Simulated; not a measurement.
**EuGa4: single-point calculation (part 1 of 2)**

EuGa4 (10 atoms in the cell), computed with DFT PBE, scalar-relativistic, plane waves, PAW, spin-polarised.

The structure derives from an entry of the Crystallography Open Database. Figures and captions count atoms from 1; the log counts them from 0 in places.

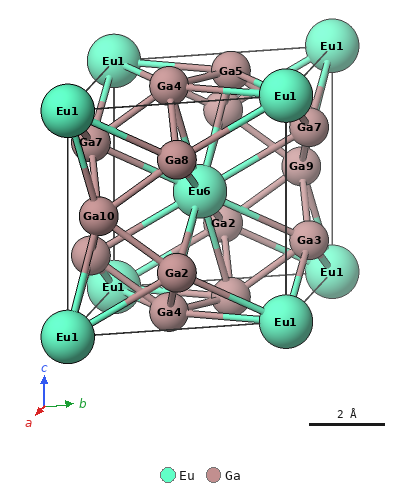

Figure 1. The structure (ball-and-stick view of the cell of the calculation, seen slightly off an axis; atoms are numbered from 1 in the order of the input).

## Summary

```csv
quantity,value
outcome,converged
space group (tolerance 0.01 Å),I4/mmm (139)
electrons treated,138
free energy,−47801.5755 eV
Fermi energy,11.044 eV
gap on the k-point mesh,none (metallic)
net moment of the cell,13.81 μB
integrated absolute moment,14.20 μB
pressure,−0.01 GPa
"largest force (length of the vector), held atoms and coordinates included",0.034 eV/Å
hardware,"2 threads of Intel Xeon @ 2.50GHz (Skylake/Cascade Lake), 189 GiB of memory available, shared host"
wall time,4.9 min (CPU time 9.2 min)
peak memory,1.5 GiB
```

## The input
```yaml
crystal:
  lattice:
    - [-2.2135454493, 2.2135454493, -5.3194047713]
    - [-2.2135454493, 2.2135454493, 5.3194047713]
    - [4.4270908986, 4.4270908986, 0.0]
  atoms:
    - { symbol: Eu, position: [0.0, 0.0, 0.0], spin: 7.0 }
    - { symbol: Ga, position: [0.0, 0.5, 0.25] }
    - { symbol: Ga, position: [-0.5, 0.0, 0.25] }
    - { symbol: Ga, position: [-0.3831332418, 0.3831332418, 0.0] }
    - { symbol: Ga, position: [-0.6168667582, 0.6168667582, 0.0] }
    - { symbol: Eu, position: [0.5, 0.5, 0.5], spin: 7.0 }
    - { symbol: Ga, position: [0.5, 1.0, 0.75] }
    - { symbol: Ga, position: [0.0, 0.5, 0.75] }
    - { symbol: Ga, position: [0.1168667582, 0.8831332418, 0.5] }
    - { symbol: Ga, position: [-0.1168667582, 1.1168667582, 0.5] }
basis:
  ecutwfc: 420
  ecutrho_ratio: 4
kpoints:
  mp_grid: { grid: [6, 6, 6] }
hamiltonian:
  xc: pbe
  pseudopotentials: { kind: paw, frozen_core: stored }
scf:
  occupations: { method: gaussian, width: 0.05 }
  lower_state_search: "off"
output:
  forces: true
  stress: true
  eigenvalues: true
  populations: true
magnetization:
  spin_polarized: true
```

Run as:
```bash
dft run input.yaml --threads 2 --pin off --max-ram 5120MiB --backend cpu --events-out ev --progress --plain --runs-dir out
```

## The program's output
```
Eu: projections on atomic orbitals take those of the free atom [Kr 4d10] 4f7 5s2 5p6 5d0 6s2, of charge +0.00 (hamiltonian.pseudopotentials.projection_atoms); the dataset's partial waves leave at most 1.0e-3 of an orbital's norm unspanned inside its sphere
Engine: dft, x86_64-unknown-linux-gnu
Pseudopotentials: kind: paw
Pseudopotential: Eu, paw, valence charge 17, recommended cutoff 420 eV (normal), Eu.paw
Pseudopotential: Ga, paw, valence charge 13, recommended cutoff 420 eV (normal), Ga.paw
Functional definition: PBE
  parameter kappa = 0.804
  parameter beta = 0.06672455060314922
  exchange = pbe_x(kappa = kappa, mu = beta*pi^2/3)
  correlation = pbe_c(beta = beta)
Crystal: 10 atoms, lattice volume = 208.511 Å³
Basis set: ecut = 420 eV, 4099 PW (Γ), exchange–correlation on 90×90×90 points (8 copies of the dense FFT grid, shifted against one another)
Bands: 92, of which v1, the nominal top of the filled ones, is band 69 counted from 1 (68 counted from 0)
Symmetry: 16 space group operations
Space group: I4/mmm (ITA 139), of the structure as read, at distance tolerance 5.9e-5 Å
Magnetic group: BNS 139.531 (UNI 1191), of the structure as read, at distance tolerance 5.9e-5 Å
k-points: 52 of 216
Non-local potential: Eu, projectors of the file, l = 0: 3, l = 1: 2, l = 2: 2, l = 3: 3
Non-local potential: Ga, projectors of the file, l = 0: 2, l = 1: 2, l = 2: 3, l = 3: 1
PAW form: soft (Blöchl's): semilocal exchange-correlation on the pseudo side does not see the compensation charge
PAW one-centre angular grid: Eu, 590 points (default); XC on 64 Gauss nodes
PAW one-centre angular grid: Ga, 590 points (default); XC on 64 Gauss nodes
Initial density: superposition of atomic densities (chi_scale 0.1, normalization cell)
Starting moments: Σ|m| = 14 μB on 2 of 10 sites
Initial wavefunctions: pseudopotential atomic-orbital guess
Functional: x = pbe(κ = 0.804, μ = 0.2195149727645171), c = pbe(β = 0.06672455060314922)
SCF iter   1: F=—  HF=-47797.652782 eV  |F-HF|=—  |Δ(HF+E_count)|=         —  Δρ=1.98e-1 (↑1.98e-1 ↓1.50e-1)  dr2=6.17e0  dr2_m=5.74e1  M=14.358 μB ∫|m|=14.912 μB  β_m=1.00  ethr=3.10e-3  ⟨swp⟩=6.0  Hψ=35607  notcnv=0  defer=35
preconditioner: auto → Kerker (q_TF=auto, 2.547 Å⁻¹)  [metal: Δε(μ)=0.012 eV  Ē_g=13.641 eV  σ=0.050 eV  W_gap=0.13  n_scr=66 (ndim 8)  ℏωp=29.8 eV  f_vac=0.000  D(μ)=3.37/eV (n_scr^D=20)]
spin=Collinear: Kerker preconditioning applied to the charge; magnetization (m = ρ↑ − ρ↓) channel mixes plain (no charge-response kernel on spin).
SCF iter   2: F=—  HF=-47784.049616 eV  |F-HF|=—  |Δ(HF+E_count)|=    1.36e1  Δρ=2.90e-2 (↑2.90e-2 ↓1.89e-2)  dr2=9.27e-1  dr2_m=8.59e-1  M=13.982 μB ∫|m|=14.465 μB  β_m=1.00  ethr=3.10e-3  ⟨swp⟩=3.3  Hψ=23995  notcnv=0  defer=1128
SCF iter   3: F=—  HF=-47789.397238 eV  |F-HF|=—  |Δ(HF+E_count)|=    5.35e0  Δρ=8.85e-3 (↑8.85e-3 ↓7.20e-3)  dr2=3.28e-1  dr2_m=1.37e-2  M=13.883 μB ∫|m|=14.293 μB  β_m=1.00  ethr=6.72e-4  ⟨swp⟩=3.5  Hψ=22466  notcnv=0  defer=1127
SCF iter   4: F=—  HF=-47795.204292 eV  |F-HF|=—  |Δ(HF+E_count)|=    5.81e0  Δρ=1.24e-2 (↑1.24e-2 ↓3.39e-3)  dr2=2.56e-1  dr2_m=1.05e-1  M=13.687 μB ∫|m|=14.079 μB  β_m=0.30  ethr=2.38e-4  ⟨swp⟩=4.0  Hψ=20267  notcnv=0  defer=1131
SCF iter   5: F=—  HF=-47799.054369 eV  |F-HF|=—  |Δ(HF+E_count)|=    3.85e0  Δρ=1.32e-2 (↑1.32e-2 ↓5.61e-3)  dr2=5.93e-1  dr2_m=4.11e-2  M=13.971 μB ∫|m|=14.363 μB  β_m=1.00  ethr=1.85e-4  ⟨swp⟩=4.1  Hψ=21633  notcnv=0  defer=1119
SCF iter   6: F=—  HF=-47800.475173 eV  |F-HF|=—  |Δ(HF+E_count)|=    1.42e0  Δρ=4.54e-3 (↑4.54e-3 ↓2.96e-3)  dr2=8.05e-2  dr2_m=4.80e-3  M=13.862 μB ∫|m|=14.237 μB  β_m=1.00  ethr=1.85e-4  ⟨swp⟩=3.7  Hψ=19842  notcnv=0  defer=1140
SCF iter   7: F=—  HF=-47801.137403 eV  |F-HF|=—  |Δ(HF+E_count)|=   6.62e-1  Δρ=8.19e-3 (↑8.19e-3 ↓1.07e-3)  dr2=1.26e-1  dr2_m=3.95e-2  M=13.700 μB ∫|m|=14.077 μB  β_m=0.30  ethr=5.83e-5  ⟨swp⟩=3.4  Hψ=20365  notcnv=0  defer=1196
SCF iter   8: F=—  HF=-47801.351041 eV  |F-HF|=—  |Δ(HF+E_count)|=   2.14e-1  Δρ=2.05e-3 (↑2.05e-3 ↓5.65e-4)  dr2=8.25e-3  dr2_m=2.90e-3  M=13.779 μB ∫|m|=14.159 μB  β_m=1.00  ethr=5.83e-5  ⟨swp⟩=2.5  Hψ=14175  notcnv=0  defer=1212
SCF iter   9: F=—  HF=-47801.474326 eV  |F-HF|=—  |Δ(HF+E_count)|=   1.23e-1  Δρ=2.27e-3 (↑2.27e-3 ↓4.30e-4)  dr2=6.39e-3  dr2_m=3.38e-3  M=13.830 μB ∫|m|=14.222 μB  β_m=1.00  ethr=5.98e-6  ⟨swp⟩=2.6  Hψ=17051  notcnv=0  defer=1216
SCF iter  10: F=—  HF=-47801.521240 eV  |F-HF|=—  |Δ(HF+E_count)|=   4.69e-2  Δρ=1.14e-3 (↑1.14e-3 ↓2.58e-4)  dr2=3.73e-3  dr2_m=4.43e-4  M=13.827 μB ∫|m|=14.220 μB  β_m=1.00  ethr=4.63e-6  ⟨swp⟩=2.5  Hψ=13098  notcnv=0  defer=1216
SCF iter  11: F=—  HF=-47801.549573 eV  |F-HF|=—  |Δ(HF+E_count)|=   2.83e-2  Δρ=2.99e-4 (↑2.99e-4 ↓2.10e-4)  dr2=4.58e-4  dr2_m=2.83e-5  M=13.818 μB ∫|m|=14.211 μB  β_m=0.30  ethr=2.71e-6  ⟨swp⟩=2.5  Hψ=13952  notcnv=0  defer=1218
Mixer restart at iter 11: flushing history
spin-set hold released at iteration 11 (site moments contracting): the magnetisation degrees of freedom join the quasi-Newton model from the next iteration; the mixer history was flushed
SCF iter  12: F=—  HF=-47801.562439 eV  |F-HF|=—  |Δ(HF+E_count)|=   1.29e-2  Δρ=3.16e-4 (↑3.16e-4 ↓2.24e-4)  dr2=2.13e-5  dr2_m=1.35e-4  M=13.812 μB ∫|m|=14.204 μB  β_m=0.56  ethr=3.32e-7  ⟨swp⟩=2.4  Hψ=17448  notcnv=0  defer=1218
SCF iter  13: F=—  HF=-47801.575964 eV  |F-HF|=—  |Δ(HF+E_count)|=   1.35e-2  Δρ=1.60e-3 (↑1.60e-3 ↓1.73e-4)  dr2=6.16e-3  dr2_m=1.04e-3  M=13.833 μB ∫|m|=14.226 μB  β_m=0.41  ethr=1.54e-8  ⟨swp⟩=3.3  Hψ=24244  notcnv=0  defer=1223
SCF iter  14: F=—  HF=-47801.575500 eV  |F-HF|=—  |Δ(HF+E_count)|=   4.64e-4  Δρ=4.20e-4 (↑4.20e-4 ↓1.30e-4)  dr2=1.82e-4  dr2_m=1.42e-4  M=13.810 μB ∫|m|=14.202 μB  β_m=0.71  ethr=1.54e-8  ⟨swp⟩=3.1  Hψ=22679  notcnv=0  defer=1223
SCF iter  15: F=—  HF=-47801.575523 eV  |F-HF|=—  |Δ(HF+E_count)|=   2.29e-5  Δρ=3.18e-4 (↑3.18e-4 ↓3.61e-5)  dr2=1.79e-4  dr2_m=5.81e-5  M=13.810 μB ∫|m|=14.202 μB  β_m=0.85  ethr=1.54e-8  ⟨swp⟩=2.0  Hψ=11212  notcnv=0  defer=1223
SCF iter  16: F=—  HF=-47801.575507 eV  |F-HF|=—  |Δ(HF+E_count)|=   1.66e-5  Δρ=4.15e-6 (↑2.71e-6 ↓4.15e-6)  dr2=1.16e-7  dr2_m=1.12e-8  M=13.813 μB ∫|m|=14.206 μB  β_m=0.81  ethr=1.54e-8  ⟨swp⟩=2.0  Hψ=15429  notcnv=0  defer=1223
SCF iter  17: F=—  HF=-47801.575508 eV  |F-HF|=—  |Δ(HF+E_count)|=   1.69e-6  Δρ=6.85e-6 (↑6.85e-6 ↓2.65e-6)  dr2=1.34e-7  dr2_m=1.58e-8  M=13.814 μB ∫|m|=14.206 μB  β_m=0.91  ethr=7.25e-11  ⟨swp⟩=12.1  Hψ=48595  notcnv=0
iter 18 met the thresholds in force, and the SCF goes on: an eigenvalue changes by 0.58 meV, over its tolerance of 0.50 meV (output.eigenvalues, Limitations)
SCF iter  18: F=-47801.575508 eV  HF=-47801.575508 eV  |F-HF|=5.91e-8  |Δ(HF+E_count)|=   1.89e-8  Δρ=1.86e-6 (↑1.86e-6 ↓1.79e-6)  dr2=2.02e-8  dr2_m=1.78e-10  M=13.814 μB ∫|m|=14.206 μB  β_m=0.68  ethr=7.25e-11  ⟨swp⟩=2.5  Hψ=32256  notcnv=0
SCF iter  19: F=-47801.575508 eV  HF=-47801.575508 eV  |F-HF|=3.26e-9  |Δ(HF+E_count)|=   2.10e-8  Δρ=1.25e-6 (↑1.25e-6 ↓4.48e-7)  dr2=5.63e-9  dr2_m=7.47e-10  M=13.813 μB ∫|m|=14.206 μB  ethr=1.46e-11  ⟨swp⟩=2.2  Hψ=29824  notcnv=0
SCF 1 converged in 19 iterations: F = -47801.575508 eV  dr2 = 5.63e-9
  greatest PAW one-centre occupation: 1.000 electrons in one spin orbital (limit 2), on the Eu atom at site 5 (counted from 0), in its partial waves of l = 0
```

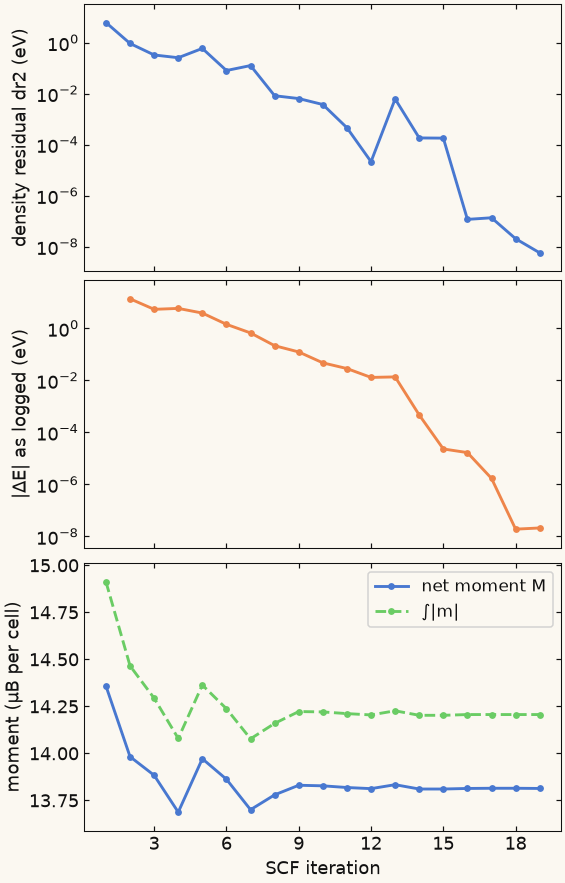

Figure 2. Convergence of the self-consistent field: density residual dr2, size of the energy change and magnetic moment against the SCF iteration. The residual falls unevenly and jumps up by a factor of two or more 2 times on the way down. The net moment goes from 14.4 to 13.8 μB per cell.

```
SCF converged after 19 iterations
an eigenvalue changed by more than its tolerance at an iteration that met the thresholds in force, so the SCF went on 1 time: the last check found none over its tolerance
Magnetization: 13.8135 μB (75.9067 up, 62.0933 down)
Absolute magnetization: 14.1990 μB (∫|ρ↑−ρ↓|, with the PAW one-centre terms)
Spin contamination: 0.1491 ħ² per cell (⟨S²⟩ above its minimum at these occupations)
Per-site moments (μB) at R_I (Å): [(6.810974042696868, 1.3894221921178371), (-0.013671988119266844, 1.0840130740015506), (-0.013671988119266492, 1.0840130740015506), (-0.013060421107092773, 1.025741625439482), (-0.013060421107093111, 1.025741625439482), (6.810974042696865, 1.3894221921178371), (-0.013671988119266924, 1.0840130740015503), (-0.013671988119266638, 1.0840130740015506), (-0.013060421107093658, 1.0257416254394813), (-0.01306042110709297, 1.0257416254394813)]
Free energy (F): -47801.575508 eV
Harris-Foulkes:  -47801.575508 eV  (|F-HF|=3.26e-9)
Internal energy: -47801.571868 eV  (E = F + TS)
E sigma→0 (E₀):  -47801.573688 eV
Entropy (-TS):   -0.003640 eV (-0.364 meV/atom)
Fermi energy:    11.044015 eV
--- Per-component energies (eV) ---
  E_band       = -194.781884
  E_kinetic    = 1631.516222
  E_local      = -18325.996948  (includes V_loc(G=0)·N_el)
  E_nonlocal   = 4322.591203
  E_hartree    = 8376.843338
  E_xc         = -913.600485
  E_vxc        = -877.588673  (∫ρ·V_xc dr)
  E_paw        = -28665.517046  (= ΣΔE_a)
  E_vpaw       = -3698.989352  (= ΣTr[D̂ρ^β])
  E_aug_tail   = -0.000881  (compensation charges beyond the density's cutoff)
  E_ewald      = -14227.407272
  E_smearing   = -0.003640  (= −TS)
  E_closure    = -0.000000  (closes the sum)
  Σ components = -47801.575508   (vs F -47801.575508, Δ=0.00e0)
```
